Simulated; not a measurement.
**CHNSi (quintet): correlated methods under varied settings**

Aim: run CHNSi (quintet) at one geometry under a spread of methods and options, and see what each costs and gives.

Program: an electronic-structure code, Gaussian basis. Level of theory: the settings change from run to run. These are calculated values, not measurements.

29 further runs of the same task are left out: 12 that didn't finish, 17 set aside as unsound or not needed.

**1. What is computed**

The geometry is a PBE0/def2-TZVP stationary point (not a proven minimum) of the parent state, kept for this charge and spin.

4 atoms, charge 0, spin multiplicity 5.

Atoms are counted from 1 here; the program's logs count them from 0.

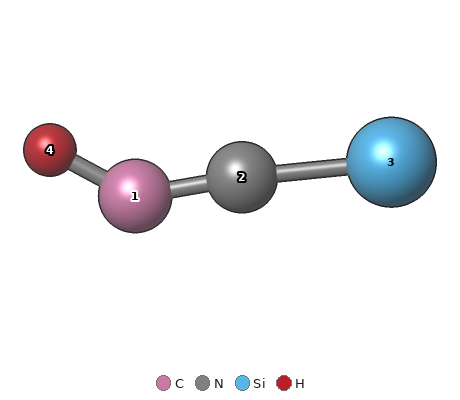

The structure; carbon pink, nitrogen grey, silicon blue, hydrogen red; atoms are numbered from 1 in the order of the file.

**2. HF/cc-pVDZ**

Input file in.yaml:

```yaml
crystal:
  periodic: [false, false, false]
  atoms:
    - {symbol: C, position_ang: [0.000003, -0.203741, 0.797438]}
    - {symbol: N, position_ang: [-0.000006, -0.103756, -0.408858]}
    - {symbol: Si, position_ang: [0.000001, -0.087034, -2.085648]}
    - {symbol: H, position_ang: [0.000003, 0.394532, 1.697068]}
basis:
  gaussian: {orbitals: cc-pVDZ, fitting: {mean_field: def2-universal-jkfit}, point_charges: [{charge: -1.00, position_ang: [4.584, -0.306, -0.641]}]}
magnetization: {spin_polarized: false, initial_magnetization: 4}
hamiltonian: {xc: hf}
output: {forces: true, orbitals: {seedname: orbitals}}
```

Started as:

```
dft run in.yaml --threads 1 --pin off --events-out ev --progress --plain --max-ram 2393MiB
```

Standard output:

```text
Functional definition: HF
  name "HF"
  cite "Fock, Z. Phys. 61, 126 (1930) doi:10.1007/BF01340294"
  parent pbe
  exchange = exact_x
  correlation = 0
298 factors; integrals over basis functions are off by at most 2.3e-1 eV
mean field evaluation 1: about -10380.5076 eV, gradient 2.2e1 eV
mean field evaluation 2: about -10382.1461 eV, gradient 1.9e1 eV
mean field evaluation 4: about -10384.3196 eV, gradient 1.5e0 eV
mean field evaluation 8: about -10384.3614 eV, gradient 1.4e-5 eV
mean field evaluation 16: about -10384.2288 eV, gradient 1.3e0 eV
mean field evaluation 32: about -10384.3461 eV, gradient 9.0e-1 eV
mean field evaluation 64: about -10382.0429 eV, gradient 2.2e0 eV
mean field evaluation 96: about -10382.2635 eV, gradient 1.4e0 eV
mean field evaluation 128: about -10383.9351 eV, gradient 4.7e0 eV
mean field -10384.36138651 eV, -381.6182421813 hartree, gradient 1.4e-5 eV, S^2 6.000000; 2 other end points of the search recorded, 0 dependent functions left out
the calculation of the forces begins
reference -10384.36138651 eV, -381.6182421813 hartree; 16, 12 occupied and 35, 39 virtual orbitals, 298 factors
Total energy: -10384.36138651 eV, -381.6182421813 hartree
Atom 0 at     0.000003    -0.203741     0.797438 Å, force    -0.080941    -2.162504    -0.592159 eV/Å
Atom 1 at    -0.000006    -0.103756    -0.408858 Å, force    -0.128603     0.961630     1.609106 eV/Å
Atom 2 at     0.000001    -0.087034    -2.085648 Å, force     0.108802    -0.047660    -1.053018 eV/Å
Atom 3 at     0.000003     0.394532     1.697068 Å, force     0.112718     1.233589     0.044778 eV/Å
Dipole moment:     0.141212     0.123744    -0.049325 e Å
```

It took 4.2 s on 1 thread of Intel Xeon at 2.50GHz, shared host.

**3. NEVPT2(6,5)/STO-3G**

Input file in.yaml:

```yaml
crystal:
  periodic: [false, false, false]
  atoms:
    - {symbol: C, position_ang: [0.000003, -0.203741, 0.797438]}
    - {symbol: N, position_ang: [-0.000006, -0.103756, -0.408858]}
    - {symbol: Si, position_ang: [0.000001, -0.087034, -2.085648]}
    - {symbol: H, position_ang: [0.000003, 0.394532, 1.697068]}
basis:
  gaussian: {orbitals: STO-3G}
magnetization: {spin_polarized: false, initial_magnetization: 4}
correlation: {method: sc_nevpt2, electrons: outside_noble_gas, active_space: {window: {electrons: 6, orbitals: 5}, states: [{multiplicity: 5, weights: [1, 0.5]}], root: 1}}
accuracy: high
scf: {lower_state_search: full}
```

The command is unchanged.

Standard output, shortened:

```text
Functional definition: HF
  name "HF"
  cite "Fock, Z. Phys. 61, 126 (1930) doi:10.1007/BF01340294"
  parent pbe
[...]
348 factors; integrals over basis functions are off by at most 2.9e-9 eV
[...]
mean field -10259.61249111 eV, -377.0338048332 hartree, gradient 1.1e-8 eV, S^2 6.000000; 14 other end points of the search recorded, 0 dependent functions left out
reference -10259.61249111 eV, -377.0338048332 hartree; 16, 12 occupied and 4, 8 virtual orbitals, 348 factors
state -10259.28683925 eV, -377.0218373480 hartree
state -10256.13060753 eV, -376.9058479716 hartree
state -10259.28683925 eV, -377.0218373480 hartree; corrected -10262.96638312 eV, -377.1570580912 hartree
state -10256.13060753 eV, -376.9058479716 hartree; corrected -10259.78091525 eV, -377.0399943061 hartree
Total energy: -10259.78091525 eV, -377.0399943061 hartree
```

Wall time 4.6 s (1 thread of Intel Xeon at 2.50GHz, shared host).

From the report: 5 determinants; active occupations (of the averaged states) 1.67, 1.33, 1.00, 1.00, 1.00.

**4. BCCD on UHF/STO-3G**

Input file in.yaml:

```yaml
crystal:
  periodic: [false, false, false]
  atoms:
    - {symbol: C, position_ang: [0.000003, -0.203741, 0.797438]}
    - {symbol: N, position_ang: [-0.000006, -0.103756, -0.408858]}
    - {symbol: Si, position_ang: [0.000001, -0.087034, -2.085648]}
    - {symbol: H, position_ang: [0.000003, 0.394532, 1.697068]}
basis:
  gaussian: {orbitals: STO-3G}
magnetization: {spin_polarized: true, initial_magnetization: 4}
correlation: {method: bccd, electrons: outside_noble_gas}
```

Launched as before.

Standard output, shortened:

```text
Functional definition: HF
  name "HF"
  cite "Fock, Z. Phys. 61, 126 (1930) doi:10.1007/BF01340294"
  parent pbe
[...]
240 factors; integrals over basis functions are off by at most 3.0e-5 eV
[...]
mean field -10259.92990582 eV, -377.0454696085 hartree, gradient 1.4e-6 eV, S^2 6.192275; 11 other end points of the search recorded, 0 dependent functions left out
determinant -10259.92990582 eV, -377.0454696085 hartree, with singles and doubles -10263.49865292 eV, -377.1766186456 hartree
determinant -10258.65916605 eV, -376.9987707832 hartree, with singles and doubles -10262.01833646 eV, -377.1222180190 hartree
determinant -10258.53549580 eV, -376.9942259857 hartree, with singles and doubles -10261.25408942 eV, -377.0941324585 hartree
determinant -10258.14477612 eV, -376.9798673020 hartree, with singles and doubles -10263.21807935 eV, -377.1663077571 hartree
[...]
determinant -10257.95353547 eV, -376.9728393380 hartree, with singles and doubles -10260.43554183 eV, -377.0640513892 hartree
determinant -10257.85904380 eV, -376.9693668331 hartree, with singles and doubles -10260.22137604 eV, -377.0561809416 hartree
determinant -10259.92990582 eV, -377.0454696085 hartree, with singles and doubles -10263.49995824 eV, -377.1766666153 hartree
determinant -10258.14477612 eV, -376.9798673020 hartree, with singles and doubles -10263.46995358 eV, -377.1755639641 hartree
7 core orbitals not correlated: weight in the atoms' cores, before any rotation towards them, 1.000 or more for the frozen orbitals, at most 0.000 for the correlated occupied ones
reference -10259.92990582 eV, -377.0454696085 hartree; 9, 5 occupied and 4, 8 virtual orbitals, 240 factors
second order -2.58768897 eV of doubles, -0.00000000 eV of singles
cycle   1  -3.55956194 eV  change    1.0e-2 eV  update   2.5e-2
[...]
cycle  12  -3.52782465 eV  change   -6.6e-6 eV  update   1.2e-5
Total energy: -10263.45773046 eV, -377.1751147729 hartree
```

Run time: 4.4 s. Hardware: 1 thread of Intel Xeon at 2.50GHz, shared host.

From the report: ⟨S²⟩ of the determinant 6.192 (pure quintet: 6.00); correlation -3.5278 eV; largest double amplitude 0.11.

**5. CCSD on UHF/6-31G**

Changes to in.yaml since step 4:

```diff
@@ -8,4 +8,6 @@
 basis:
-  gaussian: {orbitals: STO-3G}
+  gaussian: {orbitals: 6-31G}
 magnetization: {spin_polarized: true, initial_magnetization: 4}
-correlation: {method: bccd, electrons: outside_noble_gas}
+correlation: {method: ccsd, electrons: all}
+accuracy: high
+scf: {omitted_lower_state_checks: [cluster_reference]}
```

The command is unchanged.

Standard output, shortened:

```text
Functional definition: HF
  name "HF"
  cite "Fock, Z. Phys. 61, 126 (1930) doi:10.1007/BF01340294"
  parent pbe
[...]
753 factors; integrals over basis functions are off by at most 3.3e-9 eV
[...]
mean field -10382.37697912 eV, -381.5453165548 hartree, gradient 1.9e-8 eV, S^2 6.118596; 9 other end points of the search recorded, 0 dependent functions left out
reference -10382.37697912 eV, -381.5453165548 hartree; 16, 12 occupied and 17, 21 virtual orbitals, 753 factors
second order -5.11654158 eV of doubles, -0.00000000 eV of singles
cycle   1  -5.27391527 eV  change   -1.6e-1 eV  update   9.0e-2
[...]
cycle  29  -5.74282668 eV  change    1.2e-9 eV  update   1.8e-9
Total energy: -10388.11980580 eV, -381.7563615427 hartree
Checks for a lower state left out: cluster_reference
```

It took 12 s on 1 thread of Intel Xeon at 2.50GHz, shared host.

From the report: ⟨S²⟩ of the determinant 6.119 (pure quintet: 6.00); correlation -5.7428 eV; T1 0.024; largest double amplitude 0.10.

**6. MP2 on UHF/6-31G***

Changes to in.yaml since step 5:

```diff
@@ -8,6 +8,6 @@
 basis:
-  gaussian: {orbitals: 6-31G}
+  gaussian: {orbitals: "6-31G*"}
 magnetization: {spin_polarized: true, initial_magnetization: 4}
-correlation: {method: ccsd, electrons: all}
-accuracy: high
-scf: {omitted_lower_state_checks: [cluster_reference]}
+correlation: {method: mp2, electrons: outside_noble_gas}
+scf: {lower_state_search: off}
+output: {forces: true}
```

Launched as before.

Standard output, shortened:

```text
Functional definition: HF
  name "HF"
  cite "Fock, Z. Phys. 61, 126 (1930) doi:10.1007/BF01340294"
  parent pbe
[...]
479 factors; integrals over basis functions are off by at most 1.0e-3 eV
[...]
mean field -10384.01891124 eV, -381.6056564472 hartree, gradient 3.1e-6 eV, S^2 6.096799; 0 other end points of the search recorded, 0 dependent functions left out
7 core orbitals not correlated: weight in the atoms' cores, before any rotation towards them, 1.000 or more for the frozen orbitals, at most 0.000 for the correlated occupied ones
reference -10384.01891124 eV, -381.6056564472 hartree; 9, 5 occupied and 35, 39 virtual orbitals, 479 factors
second order -7.82288179 eV of doubles, -0.00000000 eV of singles
[...]
Total energy: -10391.84179303 eV, -381.8931420504 hartree
Atom 0 at     0.000003    -0.203741     0.797438 Å, force     0.000011    -2.333713    -0.755714 eV/Å
Atom 1 at    -0.000006    -0.103756    -0.408858 Å, force     0.000007     0.988642     1.748586 eV/Å
Atom 2 at     0.000001    -0.087034    -2.085648 Å, force    -0.000003    -0.036107    -1.190345 eV/Å
Atom 3 at     0.000003     0.394532     1.697068 Å, force    -0.000015     1.381178     0.197474 eV/Å
Dipole moment:     0.000002     0.164000    -0.110898 e Å
Checks for a lower state left out: starts, cluster_reference, orbital_swaps, neighbouring_geometries, increment
```

Wall time 3.1 s (1 thread of Intel Xeon at 2.50GHz, shared host).

From the report: ⟨S²⟩ of the determinant 6.097 (pure quintet: 6.00).

**7. CCSD(T)/cc-pVDZ**

Changes to in.yaml since step 6:

```diff
@@ -8,6 +8,8 @@
 basis:
-  gaussian: {orbitals: "6-31G*"}
+  gaussian: {orbitals: cc-pVDZ}
 magnetization: {spin_polarized: true, initial_magnetization: 4}
-correlation: {method: mp2, electrons: outside_noble_gas}
-scf: {lower_state_search: off}
+hamiltonian: {xc: {name: r2SCAN}}
+correlation: {method: ccsd_t, electrons: valence}
+accuracy: high
+scf: {omitted_lower_state_checks: [cluster_reference]}
 output: {forces: true}
```

The command is unchanged.

Standard output, shortened:

```text
Functional definition: r2SCAN
  name "r2SCAN"
  cite "Furness, Kaplan, Ning, Perdew & Sun, J. Phys. Chem. Lett. 11, 8208 (2020) doi:10.1021/acs.jpclett.0c02405"
  cite "Furness, Kaplan, Ning, Perdew & Sun, J. Phys. Chem. Lett. 11, 9248 (2020) doi:10.1021/acs.jpclett.0c03077"
  parent r2scan
[...]
1048 factors; integrals over basis functions are off by at most 3.6e-9 eV
[...]
mean field -10411.27802949 eV, -382.6074105659 hartree, gradient 8.9e-8 eV, S^2 6.016992; 3 other end points of the search recorded, 0 dependent functions left out
7 core orbitals not correlated: weight in the atoms' cores, before any rotation towards them, 1.000 or more for the frozen orbitals, at most 0.000 for the correlated occupied ones
reference -10384.03171808 eV, -381.6061270900 hartree; 9, 5 occupied and 35, 39 virtual orbitals, 1048 factors
second order -8.72724129 eV of doubles, -0.32405099 eV of singles
cycle   1  -8.79297403 eV  change    2.6e-1 eV  update   9.0e-2
[...]
cycle  28  -9.18543207 eV  change  -8.2e-10 eV  update   1.5e-9
perturbative correction -0.37755637 eV, -0.0138749408 hartree
[...]
Total energy: -10393.59470653 eV, -381.9575604333 hartree
Atom 0 at     0.000003    -0.203741     0.797438 Å, force     0.000037    -2.847300     2.372439 eV/Å
Atom 1 at    -0.000006    -0.103756    -0.408858 Å, force    -0.000020     1.234725    -1.398546 eV/Å
Atom 2 at     0.000001    -0.087034    -2.085648 Å, force    -0.000002    -0.019386    -1.572157 eV/Å
Atom 3 at     0.000003     0.394532     1.697068 Å, force    -0.000015     1.631961     0.598264 eV/Å
Dipole moment:     0.000001     0.147080    -0.173347 e Å
Checks for a lower state left out: cluster_reference
```

Wall time 69 s (1 thread of Intel Xeon at 2.50GHz, shared host); peak memory 0.33 GiB.

From the report: ⟨S²⟩ of the determinant 6.017 (pure quintet: 6.00); correlation -9.5630 eV; T1 0.020; largest double amplitude 0.08. The orbitals are Kohn-Sham ones, so correlation energy and T1 don't compare with those on Hartree-Fock orbitals.

**8. All runs side by side**

Where basis and cores are those of an earlier UCCSDT(Q)/cc-pVDZ run (-10393.7078 eV), and the state is the same kind, the miss against it is given.

| level | correlated | functions | energy (eV) | from UCCSDT(Q) (meV) | time |
| --- | --- | --- | --- | --- | --- |
| HF/cc-pVDZ (beside a point charge) |  | 51 | -10384.3614 |  | 4.2 s |
| NEVPT2(6,5)/STO-3G (excited root 1 of an average) | outside noble gas | 20 | -10259.7809 |  | 4.6 s |
| BCCD on UHF/STO-3G | outside noble gas | 20 | -10263.4577 |  | 4.4 s |
| CCSD on UHF/6-31G | all | 33 | -10388.1198 |  | 12 s |
| MP2 on UHF/6-31G* | outside noble gas | 51 | -10391.8418 |  | 3.1 s |
| CCSD(T)/cc-pVDZ (on r2SCAN orbitals) | valence | 51 | -10393.5947 | 113.1 | 69 s |

**9. Outcome**

| quantity | value |
| --- | --- |
| runs | 6 |
| quickest | MP2 on UHF/6-31G*, 3.1 s |
| slowest | CCSD(T)/cc-pVDZ (on r2SCAN orbitals), 69 s |

What this shows: Total energies in different bases, with other cores or another treatment of relativity can't be set against each other. CCSD(T)/cc-pVDZ (on r2SCAN orbitals) took 22 times as long as MP2 on UHF/6-31G*; the jobs differ in more than the method. Cores frozen from Kohn-Sham orbitals shift the total energy.
